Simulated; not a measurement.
# The self-interstitial F_i (6-fold void) in CsCaF3 (Pm-3m) at charge +1

How does the lattice of CsCaF3 (Pm-3m) respond to F_i (6-fold void) at charge +1, and which states lie at the filling edge? The model is a cell of 60 host atoms with 1 F put in.

Method: plane-wave PAW DFT, PBEsol; relaxation and single points of a defect supercell at fixed charge in a uniform background.

**1. Starting point**

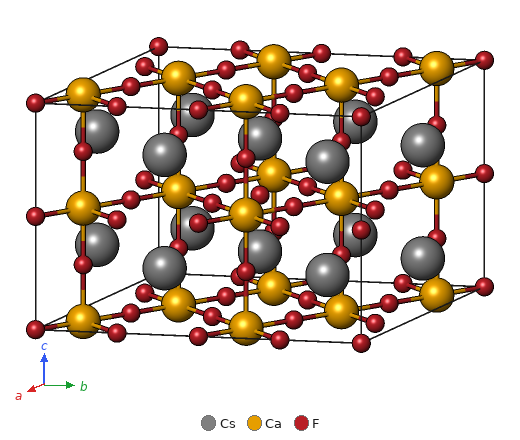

The starting structure, seen from a free direction (caesium grey, calcium orange, fluorine red). Some periodic images of atoms are drawn too.

The cell holds 61 atoms: 12 Cs, 12 Ca and 37 F. Its edges and angles: a = 10.048 Å, b = 12.710 Å, c = 8.987 Å, α = 90.0°, β = 90.0°, γ = 108.4°. It derives from CsCaF3 (space group Pm-3m). Nearest the centre at fractional (0.667, 0.667, 0.250): F61 at 0.00 Å, F39 at 2.25 Å, F42 at 2.25 Å, Cs33 at 2.25 Å, Cs48 at 2.25 Å, F41 at 2.25 Å, F38 at 2.25 Å, Ca36 at 3.18 Å. The cell carries charge +1.

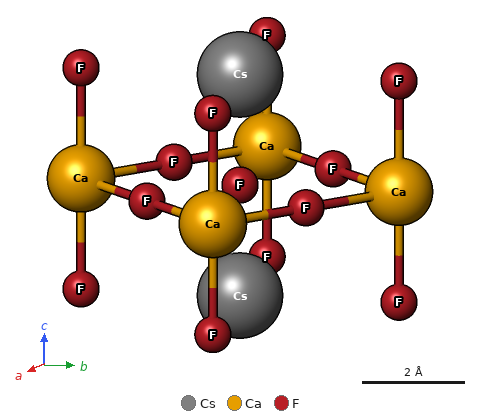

The atoms within 5 Å of the centre.

Coordinates:

```xyz
61
Lattice="8.9875 4.4937 0.0000 -8.9875 8.9875 0.0000 0.0000 0.0000 8.9875" Properties=species:S:1:pos:R:3 pbc="T T T"
Cs    0.0000    0.0000    0.0000
Cs    0.0000    4.4937    0.0000
Cs    4.4937    4.4937    0.0000
Ca   -2.2469    2.2469    2.2469
Ca    2.2469    2.2469    2.2469
Ca    2.2469    6.7406    2.2469
F     0.0000    2.2469    2.2469
F     4.4937    2.2469    2.2469
F     4.4937    6.7406    2.2469
F    -2.2469    4.4937    2.2469
F     2.2469    4.4937    2.2469
F     6.7406    4.4937    2.2469
F    -2.2469    2.2469    0.0000
F     2.2469    2.2469    0.0000
F     2.2469    6.7406    0.0000
Cs    0.0000    0.0000    4.4937
Cs    0.0000    4.4937    4.4937
Cs    4.4937    4.4937    4.4937
Ca   -2.2469    2.2469    6.7406
Ca    2.2469    2.2469    6.7406
Ca    2.2469    6.7406    6.7406
F     0.0000    2.2469    6.7406
F     4.4937    2.2469    6.7406
F     4.4937    6.7406    6.7406
F    -2.2469    4.4937    6.7406
F     2.2469    4.4937    6.7406
F     6.7406    4.4937    6.7406
F    -2.2469    2.2469    4.4937
F     2.2469    2.2469    4.4937
F     2.2469    6.7406    4.4937
Cs   -4.4937    4.4937    0.0000
Cs   -4.4937    8.9875    0.0000
Cs    0.0000    8.9875    0.0000
Ca   -6.7406    6.7406    2.2469
Ca   -2.2469    6.7406    2.2469
Ca   -2.2469   11.2343    2.2469
F    -4.4937    6.7406    2.2469
F     0.0000    6.7406    2.2469
F     0.0000   11.2343    2.2469
F    -6.7406    8.9875    2.2469
F    -2.2469    8.9875    2.2469
F     2.2469    8.9875    2.2469
F    -6.7406    6.7406    0.0000
F    -2.2469    6.7406    0.0000
F    -2.2469   11.2343    0.0000
Cs   -4.4937    4.4937    4.4937
Cs   -4.4937    8.9875    4.4937
Cs    0.0000    8.9875    4.4937
Ca   -6.7406    6.7406    6.7406
Ca   -2.2469    6.7406    6.7406
Ca   -2.2469   11.2343    6.7406
F    -4.4937    6.7406    6.7406
F     0.0000    6.7406    6.7406
F     0.0000   11.2343    6.7406
F    -6.7406    8.9875    6.7406
F    -2.2469    8.9875    6.7406
F     2.2469    8.9875    6.7406
F    -6.7406    6.7406    4.4937
F    -2.2469    6.7406    4.4937
F    -2.2469   11.2343    4.4937
F     0.0000    8.9875    2.2469
```

The host's dielectric constants go in as inputs: 2.41 for the electrons alone, 9.75 with the ions, from a response run on this crystal (DFPT, PBEsol) at that run's own cell.

The cell's shortest repeat is 9.0 Å.

The total moment is held at 2 μB.

**2. Geometry, PBEsol**

Random displacements of about 0.05 Å break the site symmetry at the start, so that the relaxation can reach a distorted minimum if there is one. Forces are taken at one point at (¼, ¼, ¼). The cell holds 1 electron fewer than the neutral one, with a uniform background that keeps it neutral on the whole. The moment is locked at 2 μB to get this spin state; other moments, where tried, are runs of their own.

The input, qp1_M2.relax/input.yaml:

```yaml
crystal:
  lattice:
    - [8.98746522, 4.49373261, 0.0]
    - [-4.49373261, 4.49373261, 0.0]
    - [0.0, 0.0, 4.49373261]
  atoms:
    - { symbol: Cs, position: [0.0, 0.0, 0.0] }
    - { symbol: Cs, position: [0.33333333, 0.66666667, 0.0] }
    - { symbol: Cs, position: [0.66666667, 0.33333333, 0.0] }
    - { symbol: Ca, position: [0.0, 0.5, 0.5] }
    - { symbol: Ca, position: [0.33333333, 0.16666667, 0.5] }
    - { symbol: Ca, position: [0.66666667, 0.83333333, 0.5] }
    - { symbol: F, position: [0.16666667, 0.33333333, 0.5] }
    - { symbol: F, position: [0.5, 0.0, 0.5] }
    - { symbol: F, position: [0.83333333, 0.66666667, 0.5] }
    - { symbol: F, position: [0.16666667, 0.83333333, 0.5] }
    - { symbol: F, position: [0.5, 0.5, 0.5] }
    - { symbol: F, position: [0.83333333, 0.16666667, 0.5] }
    - { symbol: F, position: [0.0, 0.5, 0.0] }
    - { symbol: F, position: [0.33333333, 0.16666667, 0.0] }
    - { symbol: F, position: [0.66666667, 0.83333333, 0.0] }
  supercell: [1, 2, 2]
  defects:
    - { interstitial: { symbol: F, position: [0.666667, 0.666667, 0.25] } }
total_charge: 1
basis:
  ecutwfc: 420
  xc_grid: 2
hamiltonian:
  xc: pbesol
kpoints:
  mp_grid: { grid: [1, 1, 1], shift: [0.25, 0.25, 0.25] }
magnetization:
  spin_polarized: true
  initial_magnetization: 2
  spin_locking: { lock_magnetization: hard }
scf:
  occupations: { method: fixed }
  max_iter: 60
output:
  forces: true
  charged_corrections: { epsilon: 2.41, static_epsilon: 9.75 }
relax:
  f_tol: 0.02
  max_steps: 80
  random_displacement: { amplitude: 0.05, seed: 2318 }
checkpoint:
  write: "../qp1_M2.relax.run"
  compress: false
  write_wavefunctions: true
  write_every: 100000
```

Command:

```sh
dft run input.yaml --threads 4 --pin off --max-ram 7536MiB --backend cpu --events-out ev --progress --plain --runs-dir out
```

Numbers of over 12 decimals in the logs are rounded to 6 here.

Log:

```text
[... repeated set-up lines and file paths are left out, and long positions are rounded to six places ...]
Engine: dft, aarch64-unknown-linux-gnu
Pseudopotentials: kind: paw
Pseudopotential: Cs, paw, valence charge 9, recommended cutoff 420 eV (normal), Cs.paw
Pseudopotential: Ca, paw, valence charge 10, recommended cutoff 420 eV (normal), Ca.paw
Pseudopotential: F, paw, valence charge 7, recommended cutoff 420 eV (normal), F.paw
Functional definition: PBEsol
  exchange = pbesol_x
  correlation = pbesol_c
Crystal: 61 atoms, lattice volume = 1088.937 Å³
Basis set: ecut = 420 eV, 21293 PW (Γ), exchange–correlation on 144×180×128 points (8 copies of the dense FFT grid, shifted against one another)
Bands: 305, of which v1, the nominal top of the filled ones, is band 243 counted from 1 (242 counted from 0)
Symmetry: 1 space group operations
k-points: 1
Non-local potential: Cs, projectors of the file, l = 0: 3, l = 1: 2, l = 2: 2, l = 3: 2
Non-local potential: Ca, projectors of the file, l = 0: 3, l = 1: 2, l = 2: 2
Non-local potential: F, projectors of the file, l = 0: 2, l = 1: 2, l = 2: 1
PAW form: soft (Blöchl's): semilocal exchange-correlation on the pseudo side does not see the compensation charge
PAW frozen core: Cs, regenerated for the run's functional, and the local potential with it (the file was generated under x = pbe(κ = 0.804, μ = 0.219515), c = pbe(β = 0.066725))
PAW frozen core: Ca, regenerated for the run's functional, and the local potential with it (the file was generated under x = pbe(κ = 0.804, μ = 0.219515), c = pbe(β = 0.066725))
PAW frozen core: F, regenerated for the run's functional, and the local potential with it (the file was generated under x = pbe(κ = 0.804, μ = 0.219515), c = pbe(β = 0.066725))
PAW one-centre angular grid: Cs, 194 points (default); XC on 64 Gauss nodes
PAW one-centre angular grid: Ca, 110 points (default); XC on 64 Gauss nodes
PAW one-centre angular grid: F, 110 points (default); XC on 64 Gauss nodes
Initial density: superposition of atomic densities (chi_scale 0.1, normalization cell, long waves kept (reshape's long-wave potential 0.37 eV rms))
Starting moments: Σ|m| = 2 μB on 61 of 61 sites
Initial wavefunctions: pseudopotential atomic-orbital guess
Functional: x = pbesol(κ = 0.804, μ = 0.123457), c = pbesol(β = 0.046)
SCF iter   1: F=—  HF=-118363.279761 eV  |F-HF|=—  |Δ(HF+E_count)|=         —  Δρ=1.02e-1 (↑1.02e-1 ↓9.71e-2)  dr2=4.72e2  dr2_m=2.94e-1  M=2.000 μB ∫|m|=2.077 μB  β_m=0.30  ethr=3.10e-3  ⟨swp⟩=20.5  Hψ=4164  notcnv=0  defer=120
preconditioner: auto → Resta (q_TF=auto, 2.385 Å⁻¹)  ε∞=5.6  [insulator: Δε(μ)=0.004 eV  Ē_g=8.989 eV  n_scr=252 (ndim 8)  ℏωp=19.2 eV  f_vac=0.000  ε∞_Penn≈5.6]
spin=Collinear: Resta preconditioning applied to the charge; magnetization (m = ρ↑ − ρ↓) channel mixes plain (no charge-response kernel on spin).
SCF iter   2: F=—  HF=-118288.311407 eV  |F-HF|=—  |Δ(HF+E_count)|=    7.50e1  Δρ=3.81e-2 (↑2.79e-2 ↓3.81e-2)  dr2=5.11e1  dr2_m=1.29e0  M=2.000 μB ∫|m|=2.078 μB  β_m=0.32  ethr=3.10e-3  ⟨swp⟩=7.5  Hψ=2492  notcnv=0  defer=122
SCF iter   3: F=—  HF=-118281.836285 eV  |F-HF|=—  |Δ(HF+E_count)|=    6.48e0  Δρ=2.76e-2 (↑1.54e-2 ↓2.76e-2)  dr2=1.98e1  dr2_m=2.02e0  M=2.000 μB ∫|m|=2.206 μB  β_m=0.34  ethr=3.10e-3  ⟨swp⟩=5.5  Hψ=1260  notcnv=0  defer=118
SCF iter   4: F=—  HF=-118278.747259 eV  |F-HF|=—  |Δ(HF+E_count)|=    3.09e0  Δρ=2.28e-2 (↑1.06e-2 ↓2.28e-2)  dr2=9.83e0  dr2_m=1.36e0  M=2.000 μB ∫|m|=2.183 μB  β_m=0.52  ethr=3.10e-3  ⟨swp⟩=5.0  Hψ=1144  notcnv=0  defer=120
SCF iter   5: F=—  HF=-118278.325315 eV  |F-HF|=—  |Δ(HF+E_count)|=   4.22e-1  Δρ=4.22e-2 (↑7.47e-3 ↓4.22e-2)  dr2=2.85e1  dr2_m=3.56e0  M=2.000 μB ∫|m|=2.246 μB  β_m=0.31  ethr=2.02e-3  ⟨swp⟩=4.5  Hψ=1099  notcnv=0  defer=120  recentre
SCF iter   6: F=—  HF=-118277.079078 eV  |F-HF|=—  |Δ(HF+E_count)|=    1.25e0  Δρ=2.30e-2 (↑5.35e-3 ↓2.30e-2)  dr2=6.81e0  dr2_m=1.15e0  M=2.000 μB ∫|m|=2.163 μB  β_m=0.34  ethr=2.02e-3  ⟨swp⟩=2.0  Hψ=1120  notcnv=0  defer=120
SCF iter   7: F=—  HF=-118276.776399 eV  |F-HF|=—  |Δ(HF+E_count)|=   3.03e-1  Δρ=1.23e-2 (↑4.06e-3 ↓1.23e-2)  dr2=2.31e0  dr2_m=2.78e-1  M=2.000 μB ∫|m|=2.166 μB  β_m=0.30  ethr=1.40e-3  ⟨swp⟩=2.5  Hψ=1039  notcnv=0  defer=120
SCF iter   8: F=—  HF=-118276.545537 eV  |F-HF|=—  |Δ(HF+E_count)|=   2.31e-1  Δρ=8.11e-3 (↑2.78e-3 ↓8.11e-3)  dr2=9.36e-1  dr2_m=1.49e-1  M=2.000 μB ∫|m|=2.164 μB  β_m=0.45  ethr=4.76e-4  ⟨swp⟩=2.5  Hψ=917  notcnv=0  defer=120
SCF iter   9: F=—  HF=-118276.570656 eV  |F-HF|=—  |Δ(HF+E_count)|=   2.51e-2  Δρ=1.67e-2 (↑1.68e-3 ↓1.67e-2)  dr2=2.41e0  dr2_m=6.73e-1  M=2.000 μB ∫|m|=2.185 μB  β_m=0.53  ethr=1.93e-4  ⟨swp⟩=3.0  Hψ=840  notcnv=0  defer=120  recentre
SCF iter  10: F=—  HF=-118276.566526 eV  |F-HF|=—  |Δ(HF+E_count)|=   4.13e-3  Δρ=1.69e-2 (↑1.36e-3 ↓1.69e-2)  dr2=4.65e0  dr2_m=7.17e-1  M=2.000 μB ∫|m|=2.226 μB  β_m=0.41  ethr=1.93e-4  ⟨swp⟩=2.5  Hψ=1039  notcnv=0  defer=120
SCF iter  11: F=—  HF=-118276.689781 eV  |F-HF|=—  |Δ(HF+E_count)|=   1.23e-1  Δρ=1.42e-2 (↑2.04e-3 ↓1.42e-2)  dr2=2.10e0  dr2_m=4.52e-1  M=2.000 μB ∫|m|=2.187 μB  β_m=0.36  ethr=1.93e-4  ⟨swp⟩=3.5  Hψ=1029  notcnv=0  defer=120
SCF iter  12: F=—  HF=-118276.601228 eV  |F-HF|=—  |Δ(HF+E_count)|=   8.86e-2  Δρ=1.24e-2 (↑9.07e-4 ↓1.24e-2)  dr2=1.41e0  dr2_m=3.69e-1  M=2.000 μB ∫|m|=2.185 μB  β_m=0.31  ethr=1.93e-4  ⟨swp⟩=2.5  Hψ=1035  notcnv=0  defer=120
SCF iter  13: F=—  HF=-118276.537357 eV  |F-HF|=—  |Δ(HF+E_count)|=   6.39e-2  Δρ=1.05e-2 (↑5.88e-4 ↓1.05e-2)  dr2=9.91e-1  dr2_m=2.68e-1  M=2.000 μB ∫|m|=2.174 μB  β_m=0.66  ethr=1.93e-4  ⟨swp⟩=1.5  Hψ=498  notcnv=0  defer=120
SCF iter  14: F=—  HF=-118276.594522 eV  |F-HF|=—  |Δ(HF+E_count)|=   5.72e-2  Δρ=1.46e-2 (↑7.08e-4 ↓1.46e-2)  dr2=1.98e0  dr2_m=5.16e-1  M=2.000 μB ∫|m|=2.183 μB  β_m=0.42  ethr=1.93e-4  ⟨swp⟩=2.5  Hψ=734  notcnv=0  defer=120
SCF iter  15: F=—  HF=-118276.540346 eV  |F-HF|=—  |Δ(HF+E_count)|=   5.42e-2  Δρ=1.29e-2 (↑3.99e-4 ↓1.29e-2)  dr2=1.44e0  dr2_m=4.14e-1  M=2.000 μB ∫|m|=2.178 μB  β_m=0.71  ethr=1.93e-4  ⟨swp⟩=1.5  Hψ=654  notcnv=0  defer=120
SCF iter  16: F=—  HF=-118276.521515 eV  |F-HF|=—  |Δ(HF+E_count)|=   1.88e-2  Δρ=8.13e-3 (↑2.79e-4 ↓8.13e-3)  dr2=5.15e-1  dr2_m=1.64e-1  M=2.000 μB ∫|m|=2.149 μB  β_m=0.39  ethr=1.93e-4  ⟨swp⟩=1.5  Hψ=498  notcnv=0  defer=118
SCF iter  17: F=—  HF=-118276.524542 eV  |F-HF|=—  |Δ(HF+E_count)|=   3.03e-3  Δρ=9.60e-3 (↑3.11e-4 ↓9.60e-3)  dr2=8.33e-1  dr2_m=2.27e-1  M=2.000 μB ∫|m|=2.168 μB  β_m=0.40  ethr=1.06e-4  ⟨swp⟩=2.0  Hψ=499  notcnv=0  defer=119
[...]
SCF iter   3: F=—  HF=-118278.029238 eV  |F-HF|=—  |Δ(HF+E_count)|=   2.07e-3  Δρ=3.07e-3 (↑8.22e-4 ↓3.07e-3)  dr2=3.88e-2  dr2_m=2.64e-2  M=2.000 μB ∫|m|=2.158 μB  β_m=0.40  ethr=2.74e-5  ⟨swp⟩=2.5  Hψ=963  notcnv=0  defer=120
SCF iter   4: F=—  HF=-118278.041838 eV  |F-HF|=—  |Δ(HF+E_count)|=   1.26e-2  Δρ=2.06e-3 (↑4.92e-4 ↓2.06e-3)  dr2=3.90e-2  dr2_m=9.74e-3  M=2.000 μB ∫|m|=2.158 μB  β_m=0.30  ethr=7.98e-6  ⟨swp⟩=2.5  Hψ=963  notcnv=0  defer=120
SCF iter   5: F=—  HF=-118278.040896 eV  |F-HF|=—  |Δ(HF+E_count)|=   9.42e-4  Δρ=4.77e-4 (↑1.93e-4 ↓4.77e-4)  dr2=1.53e-3  dr2_m=6.42e-4  M=2.000 μB ∫|m|=2.158 μB  β_m=0.37  ethr=7.98e-6  ⟨swp⟩=2.0  Hψ=840  notcnv=0  defer=120
SCF iter   6: F=—  HF=-118278.041083 eV  |F-HF|=—  |Δ(HF+E_count)|=   1.86e-4  Δρ=1.88e-4 (↑9.04e-5 ↓1.88e-4)  dr2=2.60e-4  dr2_m=1.18e-4  M=2.000 μB ∫|m|=2.158 μB  β_m=0.46  ethr=3.15e-7  ⟨swp⟩=2.0  Hψ=886  notcnv=0  defer=118
SCF iter   7: F=—  HF=-118278.041122 eV  |F-HF|=—  |Δ(HF+E_count)|=   3.97e-5  Δρ=1.62e-4 (↑3.61e-5 ↓1.62e-4)  dr2=2.96e-4  dr2_m=6.18e-5  M=2.000 μB ∫|m|=2.158 μB  β_m=0.38  ethr=5.35e-8  ⟨swp⟩=2.0  Hψ=822  notcnv=0  defer=115
SCF iter   8: F=—  HF=-118278.041101 eV  |F-HF|=—  |Δ(HF+E_count)|=   2.14e-5  Δρ=5.61e-5 (↑1.86e-5 ↓5.61e-5)  dr2=3.52e-5  dr2_m=8.87e-6  M=2.000 μB ∫|m|=2.158 μB  β_m=0.50  ethr=5.35e-8  ⟨swp⟩=2.0  Hψ=790  notcnv=0  defer=115
SCF iter   9: F=—  HF=-118278.043141 eV  |F-HF|=—  |Δ(HF+E_count)|=   2.04e-3  Δρ=9.23e-6 (↑6.60e-6 ↓9.23e-6)  dr2=1.97e-6  dr2_m=1.18e-7  M=2.000 μB ∫|m|=2.158 μB  β_m=0.59  ethr=7.25e-9  ⟨swp⟩=2.0  Hψ=918  notcnv=0  defer=115
SCF iter  10: F=—  HF=-118278.043142 eV  |F-HF|=—  |Δ(HF+E_count)|=   5.43e-7  Δρ=4.97e-6 (↑3.53e-6 ↓4.97e-6)  dr2=5.28e-7  dr2_m=2.36e-8  M=2.000 μB ∫|m|=2.158 μB  β_m=0.57  ethr=4.05e-10  ⟨swp⟩=2.0  Hψ=1006  notcnv=0  defer=115
SCF iter  11: F=—  HF=-118278.043142 eV  |F-HF|=—  |Δ(HF+E_count)|=   1.25e-7  Δρ=6.13e-6 (↑1.72e-6 ↓6.13e-6)  dr2=5.36e-7  dr2_m=7.22e-8  M=2.000 μB ∫|m|=2.158 μB  β_m=0.48  ethr=1.09e-10  ⟨swp⟩=2.0  Hψ=957  notcnv=0  defer=115
iter 12 did not close the SCF: its close was put off for a magnetic moment that had not settled (scf_convergence_deferred on its scf_iter line)
SCF iter  12: F=-118278.043142 eV  HF=-118278.043142 eV  |F-HF|=4.61e-8  |Δ(HF+E_count)|=  5.97e-10  Δρ=2.75e-6 (↑7.71e-7 ↓2.75e-6)  dr2=8.45e-8  dr2_m=1.97e-8  M=2.000 μB ∫|m|=2.158 μB  β_m=0.45  ethr=2.06e-11  ⟨swp⟩=2.0  Hψ=1611  notcnv=0
SCF iter  13: F=-118278.043142 eV  HF=-118278.043142 eV  |F-HF|=6.69e-10  |Δ(HF+E_count)|=   5.05e-9  Δρ=9.23e-7 (↑3.60e-7 ↓9.23e-7)  dr2=1.20e-8  dr2_m=2.20e-9  M=2.000 μB ∫|m|=2.158 μB  ethr=1.74e-11  ⟨swp⟩=1.0  Hψ=1411  notcnv=0
SCF 8 converged in 13 iterations: F = -118278.043142 eV  dr2 = 1.20e-8
relax step   8: F+E_penalty+E_count = -118278.04314214 eV  Δ(F+E_penalty+E_count) = -2.250e-3 eV  max|allowed force component| = 1.999e-2 eV/Å  Δτ_max = 0.0436 Å  (13 SCF iters, accepted)
NSCF: frozen V_eff on 1 k-points
the band table was solved once a step of the walk had ended and its energy, with any forces and stress, was formed, with the checks that follow a solve (2732 applications of the Hamiltonian). They found nothing against the state; [...]
SCF converged after 13 iterations
Stability checked in part: among states of this total moment the steps that led to this state did not find it unstable. No probe was made; neither looks for a lower state of another moment (fixed_total_moment; see scf.lower_state_search)
Magnetization: 2.0000 μB (244.0000 up, 242.0000 down)
Absolute magnetization: 2.1593 μB (∫|ρ↑−ρ↓|, with the PAW one-centre terms)
Spin contamination: 0.0049 ħ² per cell (⟨S²⟩ above its minimum at these occupations)
Per-site moments (μB) at R_I (Å): [(0.00157796, 1.290502), (0.00164798, 1.289760), (0.000265578, 1.299304), [... 58 left out ...]
Free energy (F): -118278.043142 eV
Harris-Foulkes:  -118278.043142 eV  (|F-HF|=6.69e-10)
Internal energy: -118278.043142 eV  (E = F + TS)
E sigma→0 (E₀):  -118278.043142 eV
Fermi energy:    2.786498 (↑ 2.780058, ↓ 2.786498) eV
--- Per-component energies (eV) ---
  E_band       = -2987.238882
  E_kinetic    = 12695.836827
  E_local      = -34780.969376  (includes V_loc(G=0)·N_el)
  E_nonlocal   = 3877.824553
  E_hartree    = 13015.665840
  E_xc         = -6637.829561
  E_vxc        = -7344.250590  (∫ρ·V_xc dr)
  E_paw        = -77003.663503  (= ΣΔE_a)
  E_vpaw       = -3467.086381  (= ΣTr[D̂ρ^β])
  E_aug_tail   = 0.075128  (compensation charges beyond the density's cutoff)
  E_ewald      = -29449.708880
  E_core_change = 4.725830  (= ΣΔE_core)
  E_smearing   = -0.000000  (= −TS)
  E_closure    = -0.000000  (closes the sum)
  E_deformation_potential = 14.698981  (in the stress; not in F)
  Σ components = -118278.043142   (vs F -118278.043142, Δ=0.00e0)
--- Forces (eV/Å), atoms counted from 1 ---
  atom   1  Cs     0.00023383    -0.00116983     0.00117307
  atom   2  Cs    -0.00054731     0.00783200    -0.00039197
  [... 3 atoms left out ...]
  atom   6  Ca    -0.01062891     0.00758602    -0.00539430
  [... 26 atoms left out ...]
  atom  33  Cs    -0.00080480    -0.00638928     0.00533572
  atom  34  Ca     0.00074246    -0.01493303    -0.00473936
  [... 1 atom left out ...]
  atom  36  Ca    -0.01125906    -0.00310413    -0.00286983
  [... 1 atom left out ...]
  atom  38  F      0.00026981     0.00615891     0.00001146
  atom  39  F     -0.00157305     0.00368323     0.00154020
  [... 1 atom left out ...]
  atom  41  F     -0.00899348     0.00148254     0.00061956
  atom  42  F     -0.00825241     0.00361097     0.00106276
  [... 5 atoms left out ...]
  atom  48  Cs    -0.00174328    -0.00504374    -0.00485225
  [... 12 atoms left out ...]
  atom  61  F      0.00488491    -0.00810361     0.00101139
  max |Σ_I F_I| component: 1.92e-5 eV/Å
--- Charged-cell corrections in eV (Makov–Payne, q = +1.000 e, ε = 9.750) ---
  F (periodic)     = -118278.043142  (uncorrected; the corrections below are reported, never added to it)
  E_corr1          = +0.199289  (monopole, q²α_M/2εL)
  F Makov-Payne    = -118277.843853  (F + E_corr1; no measured alignment; for a localised charge, not one spread in a band: unchecked)
  no potential alignment in this run, which stands beside a crystal: run the host's input off dft write-host-input, and read the two finished runs by dft place-levels (neither reads a slab, a wire or a sheet, whose cell leaves a vacuum)
--- Band table (eV) ---
  k-point 0 ↑: bands = ["-32.7531", "-32.7491", "-32.7408", "-32.7256", [... 297 left out ...] "12.7121", "12.7385", "12.8003", "12.8347"]
  k-point 0 ↓: bands = ["-32.7547", "-32.7507", "-32.7423", "-32.7273", [... 297 left out ...] "12.7192", "12.7512", "12.8053", "12.8381"]
--- Relaxed structure (8 steps of the walk, 7 accepted, 0 SCFs on fresh bases) ---
  F+E_penalty+E_count = -118278.04314214 eV   max|allowed force component| = 1.999e-2 eV/Å
  atoms:
    - { symbol: Cs, position: [0.002967, 0.002899, -0.004079] }
    - { symbol: Cs, position: [0.331433, 0.330550, -0.004050] }
    [... 3 atoms left out ...]
    - { symbol: Ca, position: [0.667524, 0.411736, 0.249711] }
    [... 26 atoms left out ...]
    - { symbol: Cs, position: [0.667613, 0.667186, -0.045754] }
    - { symbol: Ca, position: [0.005987, 0.751914, 0.249620] }
    [... 1 atom left out ...]
    - { symbol: Ca, position: [0.667182, 0.921298, 0.249596] }
    [... 1 atom left out ...]
    - { symbol: F, position: [0.503325, 0.502124, 0.250005] }
    - { symbol: F, position: [0.830256, 0.830061, 0.249220] }
    [... 1 atom left out ...]
    - { symbol: F, position: [0.504071, 0.748264, 0.249642] }
    - { symbol: F, position: [0.831836, 0.584210, 0.249606] }
    [... 5 atoms left out ...]
    - { symbol: Cs, position: [0.667446, 0.666997, 0.545019] }
    [... 12 atoms left out ...]
    - { symbol: F, position: [0.667506, 0.665219, 0.249618] }
```

Elapsed: 6.3 min, on 4 threads of Arm Neoverse V2, shared host; peak memory 3.5 GiB; 25 min of CPU time.

(Continued in part 2 of 2.)

[Logs are printed without paths, hosts, clocks, repeated set-up lines and the standing remarks that a program may print on its own settings, such as how far it seeks lower states.]

[Hosts, paths, dates, database ids (printed as entryN), source tags and the programs' standing remarks are cut or masked in the printed files.]

[A defect's name tells the site on which it was built; relaxed atoms can leave that site.]

[For some hosts the program warned that the k-mesh of the response run may be too coarse for force constants and the static dielectric constant; such warnings are not shown here.]
